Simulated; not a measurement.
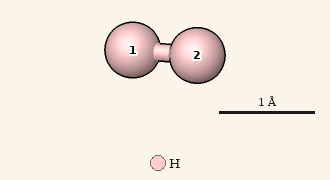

Fig. 1: The structure as given in the input (ball-and-stick view, seen at a tilt; atoms are numbered from 1 in the order of the input). Bond lengths as drawn: H–H 0.75 Å.

## Geometry relaxation of H$_{2}$

H$_{2}$, computed with RKS PBE0-D4/def2-TZVP.

Figures and captions count atoms from 1; the log counts them from 0 in places.

### Input file
```yaml
crystal:
  periodic: [false, false, false]
  atoms:
    - {symbol: H, position_ang: [-2.158828, -1.483350, -1.041316]}
    - {symbol: H, position_ang: [-2.221896, -2.143618, -0.698252]}
basis:
  gaussian: {orbitals: def2-TZVP}
hamiltonian: {xc: pbe0, dispersion: d4}
relax: {f_tol: 0.005, max_steps: 200}
```

Hardware: 8 threads of Intel Xeon @ 2.50GHz, 180 GiB of memory available, shared host.

Launched with:
```bash
dft run in.yaml --threads 8 --pin off --events-out ev --progress --plain --max-ram 19148MiB
```

### What the program printed
```
Functional definition: PBE0
  name "PBE0"
  cite "Adamo & Barone, J. Chem. Phys. 110, 6158 (1999) doi:10.1063/1.478522"
  cite "Perdew, Burke & Ernzerhof, Phys. Rev. Lett. 77, 3865 (1996) doi:10.1103/PhysRevLett.77.3865"
  parent pbe
  parameter a = 0.25
  parameter kappa = 0.804
  parameter beta = 0.06672455060314922
  exchange = (1 - a)*pbe_x(kappa = kappa, mu = beta*pi^2/3) + a*exact_x
  correlation = pbe_c(beta = beta)
88 factors; their error is unknown
mean field evaluation 1: about -31.7045 eV, gradient 5.0e0 eV
mean field evaluation 2: about -31.7888 eV, gradient 7.4e-1 eV
mean field evaluation 4: about -31.7886 eV, gradient 6.0e-2 eV
mean field evaluation 8: about -31.7886 eV, gradient 1.7e-5 eV
mean field -31.78864549 eV, -1.1682111746 hartree, gradient 1.7e-5 eV, S^2 0.000000; 0 other end points of the search recorded, 0 dependent functions left out
the calculation of the forces begins
reference -31.78866136 eV, -1.1682117577 hartree; 1, 1 occupied and 11, 11 virtual orbitals, 88 factors
relax step   1: F+E_penalty+E_count = -31.79025224 eV  Δ(F+E_penalty+E_count) = +0.000e0 eV  max|allowed force component| = 1.994e-2 eV/Å  Δτ_max = 0.0000 Å  (15 SCF iters, accepted)
these checks for a lower state are left out or cut short: starts, cluster_reference, orbital_swaps, neighbouring_geometries, increment
88 factors; their error is unknown
mean field -31.78865275 eV, -1.1682114414 hartree, gradient 2.6e-5 eV, S^2 0.000000; 0 other end points of the search recorded, 0 dependent functions left out
the calculation of the forces begins
reference -31.78866861 eV, -1.1682120244 hartree; 1, 1 occupied and 11, 11 virtual orbitals, 88 factors
relax step   2: F+E_penalty+E_count = -31.79025929 eV  Δ(F+E_penalty+E_count) = -7.056e-6 eV  max|allowed force component| = 5.071e-4 eV/Å  Δτ_max = 0.0003 Å  (11 SCF iters, accepted)
88 factors; their error is unknown
mean field evaluation 16: about -31.7887 eV, gradient 2.6e-5 eV
mean field -31.78865275 eV, -1.1682114414 hartree, gradient 2.6e-5 eV, S^2 0.000000; 1 other end points of the search recorded, 0 dependent functions left out
the calculation of the forces begins
reference -31.78866861 eV, -1.1682120244 hartree; 1, 1 occupied and 11, 11 virtual orbitals, 88 factors
Total energy: -31.79027516 eV, -1.1682710638 hartree
Atom 0 at    -2.158854    -1.483620    -1.041176 Å, force    -0.000048    -0.000507     0.000263 eV/Å
Atom 1 at    -2.221870    -2.143348    -0.698392 Å, force     0.000048     0.000507    -0.000263 eV/Å
Dipole moment:     0.000000    -0.000000     0.000000 e Å
```

### Trajectory as extended XYZ (Å, eV, eV/Å), 2 frames, from step=1 to step=2
```
2
Properties=species:S:1:pos:R:3:forces:R:3 step=1 energy=-31.79025
H    -2.1588   -1.4833   -1.0413   -0.0019  -0.0199   0.0104
H    -2.2219   -2.1436   -0.6983    0.0019   0.0199  -0.0104
2
Properties=species:S:1:pos:R:3:forces:R:3 step=2 energy=-31.79026
H    -2.1589   -1.4836   -1.0412    0.0000  -0.0005   0.0003
H    -2.2219   -2.1433   -0.6984    0.0000   0.0005  -0.0003
```

### Results in brief

```json
{"quantity": "outcome", "value": "converged"}
{"quantity": "total energy", "value": "−31.7903 eV"}
{"quantity": "mean-field energy", "value": "−31.7887 eV"}
{"quantity": "dispersion energy", "value": "−0.0016 eV"}
{"quantity": "SCF solution under orbital rotations", "value": "stable"}
{"quantity": "largest force (length of the vector) at the end", "value": "0.001 eV/Å"}
{"quantity": "dipole moment", "value": "0.00 D"}
{"quantity": "wall time", "value": "0.86 s (CPU time 0.95 s)"}
{"quantity": "peak memory", "value": "0.6 GiB"}
```
